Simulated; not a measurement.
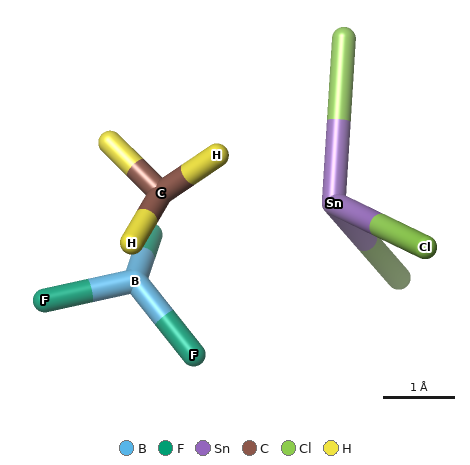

Fig. 1: The structure as given in the input (stick view, seen at a tilt). Sticks mark near contacts.

Geometry relaxation of CH₃BCl₃F₃Sn

System: CH₃BCl₃F₃Sn.
Method: RKS PBE0-D4/def2-SVP.

The input holds or restrains some coordinates.

## Input file
```yaml
crystal:
  periodic: [false, false, false]
  atoms:
    - {symbol: B, position_ang: [0.081500, -1.539900, 0.026900]}
    - {symbol: F, position_ang: [1.152100, -1.319700, 0.828800]}
    - {symbol: F, position_ang: [0.363700, -1.373100, -1.289800]}
    - {symbol: F, position_ang: [-0.572600, -2.671800, 0.292700]}
    - {symbol: Sn, position_ang: [0.943900, 1.341000, -0.410200]}
    - {symbol: C, position_ang: [-1.229400, -0.216000, 0.485800]}
    - {symbol: Cl, position_ang: [-0.323800, 2.509500, -2.040100]}
    - {symbol: Cl, position_ang: [1.155100, 2.642400, 1.564100]}
    - {symbol: Cl, position_ang: [3.104900, 1.036800, -1.282100]}
    - {symbol: H, position_ang: [-1.930000, -0.560600, -0.265800]}
    - {symbol: H, position_ang: [-1.359400, -0.699100, 1.447900]}
    - {symbol: H, position_ang: [-1.386100, 0.850500, 0.641700]}
basis:
  gaussian: {orbitals: def2-SVP}
hamiltonian: {xc: pbe0, dispersion: d4}
relax: {f_tol: 0.04, max_steps: 150, escape_saddle: false, constraints: [{distance: [0, 5]}, {distance: [1, 4]}, {distance: [0, 1]}, {distance: [4, 5]}]}
```

Machine: 4 CPU threads and a GPU, shared host.

Launch command:
```bash
dft run in.yaml --threads 4 --pin off --events-out ev --progress --plain --max-ram 66560MiB --backend cuda --devices 0, --max-vram 37GiB
```

## Output
```
Functional definition: PBE0
  name "PBE0"
  cite "Adamo & Barone, J. Chem. Phys. 110, 6158 (1999) doi:10.1063/1.478522"
  cite "Perdew, Burke & Ernzerhof, Phys. Rev. Lett. 77, 3865 (1996) doi:10.1103/PhysRevLett.77.3865"
  parent pbe
  parameter a = 0.25
  parameter kappa = 0.804
  parameter beta = 0.06672455060314922
  exchange = (1 - a)*pbe_x(kappa = kappa, mu = beta*pi^2/3) + a*exact_x
  correlation = pbe_c(beta = beta)
1778 factors; integrals over basis functions are off by at most 3.2e-4 eV
mean field evaluation 1: about -53268.9773 eV, gradient 5.9e1 eV
mean field evaluation 2: about -53251.9011 eV, gradient 9.0e1 eV
mean field evaluation 4: about -53276.9160 eV, gradient 6.7e0 eV
mean field evaluation 8: about -53277.1075 eV, gradient 7.3e-1 eV
mean field evaluation 16: about -53277.1092 eV, gradient 1.2e-4 eV
mean field -53277.10920795 eV, -1957.8976508706 hartree, gradient 1.9e-5 eV, S^2 0.000000; 0 other end points of the search recorded, 0 dependent functions left out
the calculation of the forces begins
reference -53277.10923955 eV, -1957.8976520317 hartree; 57, 57 occupied and 108, 108 virtual orbitals, 1778 factors
relax step   1: F+E_penalty+E_count = -53277.49017343 eV  Δ(F+E_penalty+E_count) = +0.000e0 eV  max|allowed force component| = 7.832e-1 eV/Å  Δτ_max = 0.0000 Å  (31 SCF iters, accepted)
  distance B 0 - C 5 held at 1.918791 Å   reaction = -1.7573e-1 eV/Å
  distance F 1 - Sn 4 held at 2.942413 Å   reaction = +1.3172e-1 eV/Å
  distance B 0 - F 1 held at 1.355624 Å   reaction = -4.3572e-1 eV/Å
  distance Sn 4 - C 5 held at 2.819627 Å   reaction = +1.3986e0 eV/Å
these checks for a lower state are left out or cut short: starts, cluster_reference, orbital_swaps, neighbouring_geometries, increment
1778 factors; integrals over basis functions are off by at most 3.4e-4 eV
mean field -53277.29551232 eV, -1957.9044974297 hartree, gradient 2.2e-5 eV, S^2 0.000000; 0 other end points of the search recorded, 0 dependent functions left out
[... from here on the field's lines of each further geometry are left out, up to the last ...]
relax step   2: F+E_penalty+E_count = -53277.68712754 eV  Δ(F+E_penalty+E_count) = -1.970e-1 eV  max|allowed force component| = 6.403e-1 eV/Å  Δτ_max = 0.1949 Å  (31 SCF iters, accepted)
relax step   3: F+E_penalty+E_count = -53277.78795318 eV  Δ(F+E_penalty+E_count) = -1.008e-1 eV  max|allowed force component| = 8.060e-1 eV/Å  Δτ_max = 0.1884 Å  (31 SCF iters, accepted)
relax step   4: F+E_penalty+E_count = -53277.87853288 eV  Δ(F+E_penalty+E_count) = -9.058e-2 eV  max|allowed force component| = 1.065e0 eV/Å  Δτ_max = 0.1904 Å  (32 SCF iters, accepted)
relax step   5: F+E_penalty+E_count = -53277.96325762 eV  Δ(F+E_penalty+E_count) = -8.472e-2 eV  max|allowed force component| = 6.164e-1 eV/Å  Δτ_max = 0.1041 Å  (32 SCF iters, accepted)
relax step   6: F+E_penalty+E_count = -53278.00159338 eV  Δ(F+E_penalty+E_count) = -3.834e-2 eV  max|allowed force component| = 4.140e-1 eV/Å  Δτ_max = 0.1363 Å  (31 SCF iters, accepted)
relax step   7: F+E_penalty+E_count = -53278.01170167 eV  Δ(F+E_penalty+E_count) = -1.011e-2 eV  max|allowed force component| = 2.446e-1 eV/Å  Δτ_max = 0.0391 Å  (32 SCF iters, accepted)
relax step   8: F+E_penalty+E_count = -53278.01805685 eV  Δ(F+E_penalty+E_count) = -6.355e-3 eV  max|allowed force component| = 1.317e-1 eV/Å  Δτ_max = 0.1231 Å  (32 SCF iters, accepted)
relax step   9: F+E_penalty+E_count = -53278.02237920 eV  Δ(F+E_penalty+E_count) = -4.322e-3 eV  max|allowed force component| = 4.284e-2 eV/Å  Δτ_max = 0.0577 Å  (32 SCF iters, accepted)
relax step  10: F+E_penalty+E_count = -53278.02322220 eV  Δ(F+E_penalty+E_count) = -8.430e-4 eV  max|allowed force component| = 6.091e-2 eV/Å  Δτ_max = 0.0358 Å  (32 SCF iters, accepted)
relax step  11: F+E_penalty+E_count = -53278.02384198 eV  Δ(F+E_penalty+E_count) = -6.198e-4 eV  max|allowed force component| = 4.796e-2 eV/Å  Δτ_max = 0.0377 Å  (32 SCF iters, accepted)
the calculation of the forces begins
reference -53277.63080127 eV, -1957.9168190714 hartree; 57, 57 occupied and 108, 108 virtual orbitals, 1778 factors
relax step  12: F+E_penalty+E_count = -53278.02445819 eV  Δ(F+E_penalty+E_count) = -6.162e-4 eV  max|allowed force component| = 1.739e-2 eV/Å  Δτ_max = 0.0222 Å  (33 SCF iters, accepted)
```

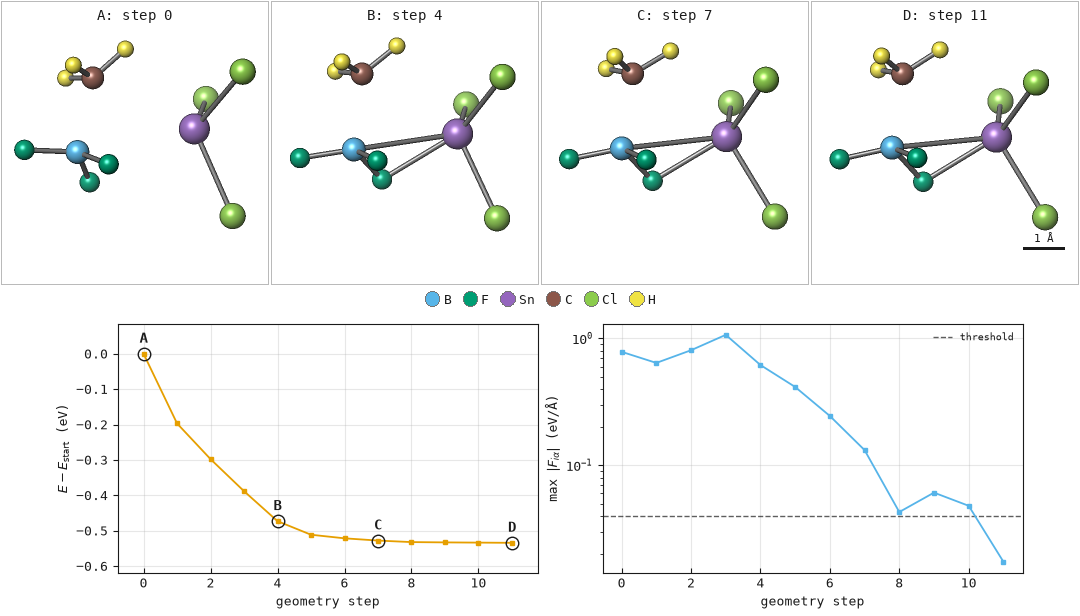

Fig. 2: Frames of the restrained relaxation (ball-and-stick view, seen at a tilt) above the curves, on which the letters mark them (the first geometry is step 0 here and step 1 in the log).

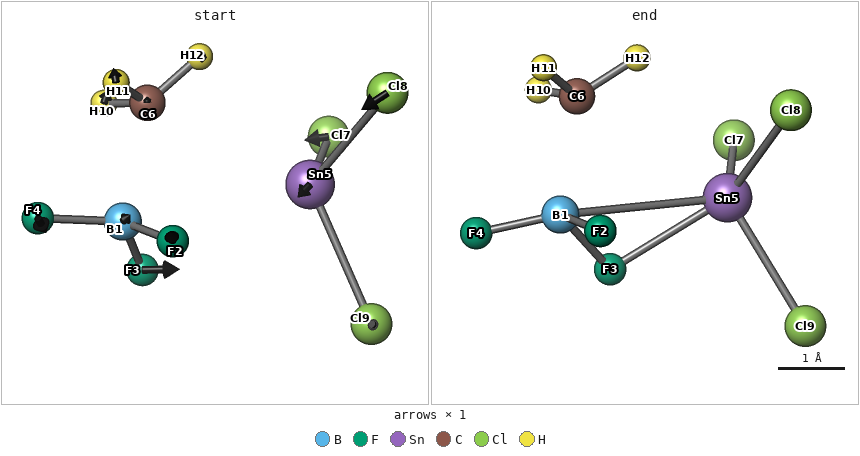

Fig. 3: Before (left) and after (right) the restrained relaxation, at one scale (ball-and-stick view, seen at a tilt). The black arrows give the displacements, at true length. The largest move after the best rigid fit is that of F3, 0.60 Å. By element the largest moves are F 0.60 Å, Cl 0.49 Å, Sn 0.29 Å, H 0.24 Å, B 0.19 Å, C 0.10 Å. Among the contacts that change: F3–Sn5 2.911 → 2.115 Å, B1–Sn5 3.039 → 2.755 Å, B1–F3 1.357 → 1.537 Å, Sn5–Cl7 2.373 → 2.308 Å. New bonds form: F3–Sn5 (2.91 → 2.11 Å). Among the angles that change: F2–B1–F3 112.9° → 104.9°, F3–B1–F4 113.6° → 108.5°, F2–B1–F4 114.0° → 117.9°. Over 11 geometry steps the energy falls by 0.534 eV. The largest force component left free by the constraints goes from 0.78 to 0.017 eV/Å. (Atoms are counted from 1 in the order of the input.)

```
  distance B 0 - C 5 held at 1.918791 Å   reaction = +2.0152e0 eV/Å
  distance F 1 - Sn 4 held at 2.942413 Å   reaction = +1.1964e-1 eV/Å
  distance B 0 - F 1 held at 1.355624 Å   reaction = -1.1354e-1 eV/Å
  distance Sn 4 - C 5 held at 2.819627 Å   reaction = +5.0311e-1 eV/Å
1778 factors; integrals over basis functions are off by at most 3.6e-4 eV
mean field -53277.63077001 eV, -1957.9168179227 hartree, gradient 2.4e-5 eV, S^2 0.000000; 1 other end points of the search recorded, 0 dependent functions left out
the calculation of the forces begins
reference -53277.63080127 eV, -1957.9168190714 hartree; 57, 57 occupied and 108, 108 virtual orbitals, 1778 factors
Total energy: -53278.02448945 eV, -1957.9312868453 hartree
Atom 0 at     0.107575    -1.416478     0.159128 Å, force    -1.561339     1.311016     0.322282 eV/Å
Atom 1 at     1.101585    -1.331255     1.076950 Å, force     0.083724     0.108930     0.021481 eV/Å
Atom 2 at     0.736308    -0.919318    -1.152651 Å, force    -0.004819     0.015724     0.002651 eV/Å
Atom 3 at    -0.436246    -2.608959    -0.059990 Å, force    -0.017389    -0.010902    -0.010516 eV/Å
Atom 4 at     0.953522     1.102259    -0.570435 Å, force    -0.399851    -0.332240     0.263379 eV/Å
Atom 5 at    -1.306942    -0.174200     0.530135 Å, force     1.887961    -1.074105    -0.573055 eV/Å
Atom 6 at    -0.486588     2.164345    -2.028746 Å, force     0.013099    -0.013071     0.007271 eV/Å
Atom 7 at     1.145633     2.154357     1.484657 Å, force     0.002547    -0.001159    -0.009048 eV/Å
Atom 8 at     3.101534     1.116090    -1.425655 Å, force    -0.008951     0.006116    -0.001302 eV/Å
Atom 9 at    -2.071744    -0.385087    -0.228253 Å, force    -0.010518    -0.003676    -0.011666 eV/Å
Atom 10 at    -1.568446    -0.614663     1.505367 Å, force     0.010010    -0.009133    -0.009595 eV/Å
Atom 11 at    -1.276290     0.912910     0.709393 Å, force     0.005525     0.002501    -0.001880 eV/Å
Dipole moment:    -0.174005     0.461451    -0.030432 e Å
```

## Trajectory as extended XYZ (Å, eV, eV/Å), 12 frames, from step=1 to step=12
```
12
Properties=species:S:1:pos:R:3:forces:R:3 step=1 energy=-53277.49017
B     0.0815   -1.5399    0.0269    0.0863  -0.2093   0.0151
F     1.1521   -1.3197    0.8288    0.6316   0.4979   0.4459
F     0.3637   -1.3731   -1.2898    0.1784   0.5156  -0.7832
F    -0.5726   -2.6718    0.2927   -0.4465  -0.2374   0.1657
Sn    0.9439    1.3410   -0.4102   -0.9516  -0.7546   0.4060
C    -1.2294   -0.2160    0.4858    1.1300   0.9083  -0.5750
Cl   -0.3238    2.5095   -2.0401    0.3560  -0.4110   0.5111
Cl    1.1551    2.6424    1.5641   -0.0980  -0.4534  -0.5970
Cl    3.1049    1.0368   -1.2821   -0.6216  -0.0610   0.2607
H    -1.9300   -0.5606   -0.2658   -0.2378  -0.0482  -0.4900
H    -1.3594   -0.6991    1.4479    0.2276  -0.1637   0.5231
H    -1.3861    0.8505    0.6417   -0.2544   0.4167   0.1176
12
Properties=species:S:1:pos:R:3:forces:R:3 step=2 energy=-53277.68713
B     0.1270   -1.4569    0.0403   -0.5881  -0.2812   0.3052
F     1.1760   -1.3126    0.8868    0.3995   0.3590   0.1190
F     0.4298   -1.1907   -1.2718    0.4276   0.2645  -0.6403
F    -0.5877   -2.5809    0.2260    0.1213  -0.0679  -0.1387
Sn    0.9462    1.2943   -0.4581   -1.4852  -1.4300   0.7318
C    -1.2464   -0.1979    0.4990    0.9614   1.1629  -0.2659
Cl   -0.3082    2.4335   -2.0186   -0.1151   0.0672  -0.1996
Cl    1.1245    2.5304    1.4852    0.0523   0.0997   0.1787
Cl    3.0598    0.9323   -1.2716    0.1598  -0.1178  -0.0588
H    -1.9171   -0.5760   -0.2809   -0.0398  -0.0231   0.0095
H    -1.2888   -0.7309    1.4599   -0.0443   0.0862  -0.0068
H    -1.5154    0.8554    0.7036    0.1506  -0.1196  -0.0341
12
Properties=species:S:1:pos:R:3:forces:R:3 step=3 energy=-53277.78795
B     0.1483   -1.3988    0.0430   -1.1398  -0.3370   0.6330
F     1.1488   -1.2978    0.9522    0.3922   0.2905  -0.0351
F     0.5404   -1.0396   -1.2510    0.3131   0.2450  -0.4121
F    -0.5452   -2.5605    0.1003    0.3587   0.3396  -0.2659
Sn    0.9197    1.2566   -0.4901   -1.2906  -1.3969   0.6385
C    -1.2649   -0.1992    0.5387    1.1700   0.7807  -0.5651
Cl   -0.3255    2.3744   -2.0740   -0.0914   0.0313  -0.1125
Cl    1.1142    2.4779    1.4617    0.0392   0.1136   0.1371
Cl    3.0317    0.8325   -1.2799    0.2242   0.0283  -0.0381
H    -1.9376   -0.5511   -0.2567   -0.0757  -0.0024   0.1826
H    -1.3175   -0.7513    1.4907   -0.0867   0.0758  -0.0990
H    -1.5126    0.8569    0.7650    0.1869  -0.1684  -0.0635
12
Properties=species:S:1:pos:R:3:forces:R:3 step=4 energy=-53277.87853
B     0.1551   -1.3550    0.0622   -1.8882  -0.3929   0.8441
F     1.1322   -1.3183    1.0012    0.2770   0.3288  -0.2312
F     0.6260   -0.8727   -1.2182    0.1241  -0.3063  -0.3357
F    -0.4859   -2.5497   -0.0415    0.4958   0.7363  -0.2273
Sn    0.9038    1.1892   -0.5213   -0.7589  -0.5190   0.4824
C    -1.2942   -0.2028    0.5657    1.5964   0.0933  -0.7388
Cl   -0.3474    2.2972   -2.1186   -0.0108  -0.0552   0.0525
Cl    1.1081    2.4297    1.4309   -0.0350  -0.0302  -0.0146
Cl    3.0468    0.7910   -1.2760    0.1986   0.2111   0.0239
H    -2.0182   -0.5384   -0.1943    0.0174   0.0296   0.2164
H    -1.3515   -0.7377    1.5259   -0.1682   0.0487  -0.0300
H    -1.4750    0.8675    0.7840    0.1518  -0.1442  -0.0417
12
Properties=species:S:1:pos:R:3:forces:R:3 step=5 energy=-53277.96326
B     0.1323   -1.3814    0.0706   -1.6617   0.2172   0.6212
F     1.1275   -1.3392    0.9900    0.2866   0.3184  -0.1522
F     0.6282   -0.8869   -1.2315    0.0803  -0.0760  -0.0184
F    -0.4673   -2.5786   -0.0703    0.1838   0.4477  -0.1541
Sn    0.9089    1.1638   -0.5413   -0.4888  -0.5853   0.3576
C    -1.2901   -0.1988    0.5804    1.6398  -0.2704  -0.8339
Cl   -0.3707    2.2535   -2.1273   -0.0018  -0.0663   0.0573
Cl    1.0745    2.3948    1.4204   -0.0404  -0.0335  -0.0071
Cl    3.0939    0.8816   -1.2559   -0.0364   0.1268   0.0377
H    -2.0496   -0.4912   -0.1634    0.0413   0.0692   0.1715
H    -1.4095   -0.7070    1.5513   -0.0450   0.0872  -0.0604
H    -1.3781    0.8895    0.7770    0.0422  -0.2351  -0.0191
12
Properties=species:S:1:pos:R:3:forces:R:3 step=6 energy=-53278.00159
B     0.1081   -1.4037    0.0873   -1.6216   0.9215   0.4942
F     1.1307   -1.3821    0.9770    0.1709   0.3034  -0.0376
F     0.6517   -0.8752   -1.2263    0.1088  -0.1141  -0.0430
F    -0.4627   -2.5863   -0.1294   -0.0739   0.0010  -0.0654
Sn    0.9362    1.1171   -0.5639   -0.2749  -0.2275   0.2913
C    -1.2871   -0.1834    0.5832    1.6033  -0.6950  -0.6281
Cl   -0.4068    2.1507   -2.1302    0.0175  -0.0051   0.0191
Cl    1.0143    2.3190    1.4221    0.0282  -0.0324  -0.0153
Cl    3.1548    1.0031   -1.2452   -0.2065   0.0346   0.0501
H    -2.1145   -0.4378   -0.1057    0.2540   0.0892   0.1085
H    -1.4406   -0.6396    1.5796    0.0274   0.1384  -0.1316
H    -1.2842    0.9183    0.7515   -0.0331  -0.4140  -0.0421
12
Properties=species:S:1:pos:R:3:forces:R:3 step=7 energy=-53278.01170
B     0.1001   -1.4183    0.0923   -1.3983   1.1541   0.3700
F     1.1236   -1.3766    0.9802    0.1774   0.2102   0.0415
F     0.6593   -0.9002   -1.2235    0.0327   0.1303   0.0930
F    -0.4670   -2.6013   -0.1205   -0.1028  -0.0238  -0.0275
Sn    0.9374    1.1233   -0.5605   -0.4249  -0.5395   0.2879
C    -1.2847   -0.1835    0.5818    1.6094  -0.8071  -0.7070
Cl   -0.4117    2.1528   -2.1215   -0.0125   0.0029   0.0067
Cl    1.0407    2.3096    1.4318    0.0004  -0.0211   0.0028
Cl    3.1412    1.0368   -1.2596   -0.0603  -0.0009  -0.0031
H    -2.0955   -0.4334   -0.1239    0.1373   0.0710   0.0987
H    -1.4616   -0.6237    1.5801    0.0494   0.0685  -0.1212
H    -1.2819    0.9146    0.7431   -0.0077  -0.2446  -0.0418
12
Properties=species:S:1:pos:R:3:forces:R:3 step=8 energy=-53278.01806
B     0.1021   -1.4211    0.1194   -1.6275   1.3430   0.4976
F     1.1086   -1.3571    1.0252    0.1739   0.1071   0.0232
F     0.6911   -0.9067   -1.1867    0.0934   0.0370  -0.0998
F    -0.4627   -2.6030   -0.0979   -0.0182  -0.1085  -0.0367
Sn    0.9456    1.1108   -0.5688   -0.3965  -0.4327   0.3405
C    -1.2936   -0.1797    0.5585    1.8699  -0.9779  -0.7476
Cl   -0.4512    2.1556   -2.0725   -0.0282   0.0268  -0.0404
Cl    1.0714    2.1976    1.4726    0.0310   0.0311   0.0293
Cl    3.1261    1.0951   -1.3320   -0.0088  -0.0113  -0.0243
H    -2.0915   -0.4354   -0.1530    0.0144   0.0190   0.0435
H    -1.4868   -0.5748    1.5682   -0.0061   0.0328  -0.0276
H    -1.2594    0.9186    0.6669   -0.0973  -0.0666   0.0422
12
Properties=species:S:1:pos:R:3:forces:R:3 step=9 energy=-53278.02238
B     0.1008   -1.4203    0.1376   -1.6064   1.2563   0.3380
F     1.1032   -1.3566    1.0480    0.0859   0.1027   0.0247
F     0.7162   -0.9046   -1.1685    0.0297  -0.0387  -0.0397
F    -0.4579   -2.6053   -0.0956    0.0376   0.0396   0.0183
Sn    0.9528    1.1043   -0.5580   -0.3740  -0.3041   0.2859
C    -1.3038   -0.1778    0.5440    1.9344  -1.0415  -0.6155
Cl   -0.4590    2.1519   -2.0491   -0.0271   0.0285  -0.0170
Cl    1.1233    2.1783    1.4888   -0.0148  -0.0218  -0.0104
Cl    3.1141    1.1191   -1.3785   -0.0055  -0.0145  -0.0004
H    -2.0923   -0.4436   -0.1710   -0.0209  -0.0177  -0.0171
H    -1.5066   -0.5647    1.5539   -0.0286   0.0004   0.0093
H    -1.2909    0.9195    0.6482   -0.0104   0.0107   0.0239
12
Properties=species:S:1:pos:R:3:forces:R:3 step=10 energy=-53278.02322
B     0.1032   -1.4205    0.1438   -1.5977   1.2645   0.3650
F     1.1023   -1.3474    1.0572    0.0965   0.1038   0.0275
F     0.7216   -0.9116   -1.1631    0.0150  -0.0091  -0.0418
F    -0.4493   -2.6091   -0.0823    0.0177   0.0268   0.0020
Sn    0.9504    1.1035   -0.5637   -0.3659  -0.3121   0.2945
C    -1.3047   -0.1788    0.5409    1.9589  -1.0585  -0.6381
Cl   -0.4661    2.1634   -2.0428   -0.0207   0.0052  -0.0112
Cl    1.1307    2.1761    1.4829   -0.0138  -0.0194  -0.0090
Cl    3.1089    1.1162   -1.3920   -0.0068  -0.0110  -0.0055
H    -2.0834   -0.4219   -0.1905   -0.0605  -0.0239  -0.0524
H    -1.5319   -0.5839    1.5373   -0.0117  -0.0271   0.0459
H    -1.2819    0.9139    0.6722   -0.0109   0.0609   0.0230
12
Properties=species:S:1:pos:R:3:forces:R:3 step=11 energy=-53278.02384
B     0.1070   -1.4164    0.1537   -1.5504   1.3064   0.3296
F     1.1032   -1.3360    1.0696    0.0877   0.1017   0.0283
F     0.7347   -0.9151   -1.1568   -0.0185   0.0076   0.0051
F    -0.4394   -2.6074   -0.0695   -0.0098   0.0104  -0.0022
Sn    0.9548    1.1042   -0.5678   -0.4023  -0.3434   0.2733
C    -1.3041   -0.1732    0.5349    1.9023  -1.0816  -0.6090
Cl   -0.4815    2.1614   -2.0325    0.0086  -0.0020   0.0020
Cl    1.1288    2.1561    1.4898    0.0221  -0.0008  -0.0246
Cl    3.1040    1.1080   -1.4208   -0.0124   0.0181   0.0140
H    -2.0714   -0.3965   -0.2157   -0.0480  -0.0170  -0.0327
H    -1.5556   -0.6010    1.5172    0.0023  -0.0289   0.0161
H    -1.2806    0.9158    0.6977    0.0185   0.0295   0.0000
12
Properties=species:S:1:pos:R:3:forces:R:3 step=12 energy=-53278.02446
B     0.1076   -1.4165    0.1591   -1.5613   1.3110   0.3223
F     1.1016   -1.3313    1.0770    0.0837   0.1089   0.0215
F     0.7363   -0.9193   -1.1527   -0.0048   0.0157   0.0027
F    -0.4362   -2.6090   -0.0600   -0.0174  -0.0109  -0.0105
Sn    0.9535    1.1023   -0.5704   -0.3999  -0.3322   0.2634
C    -1.3069   -0.1742    0.5301    1.8880  -1.0741  -0.5731
Cl   -0.4866    2.1643   -2.0287    0.0131  -0.0131   0.0073
Cl    1.1456    2.1544    1.4847    0.0025  -0.0012  -0.0090
Cl    3.1015    1.1161   -1.4257   -0.0090   0.0061  -0.0013
H    -2.0717   -0.3851   -0.2283   -0.0105  -0.0037  -0.0117
H    -1.5684   -0.6147    1.5054    0.0100  -0.0091  -0.0096
H    -1.2763    0.9129    0.7094    0.0055   0.0025  -0.0019
```

## Key numbers

| quantity | value |
| --- | --- |
| outcome | converged under the restraints of the input |
| total energy | −53278.0245 eV |
| mean-field energy | −53277.6308 eV |
| dispersion energy | −0.3937 eV |
| SCF solution under orbital rotations | stable |
| largest force (length of the vector) at the end, held atoms and coordinates included | 2.246 eV/Å |
| dipole moment | 2.37 D |
| wall time | 25 s (CPU time 44 s) |
| peak memory | 0.93 GiB |

Hardware used: one NVIDIA H100 GPU, with 4 threads of AMD EPYC 7R13. The machine and GPU were shared with other jobs. The program was a development build.
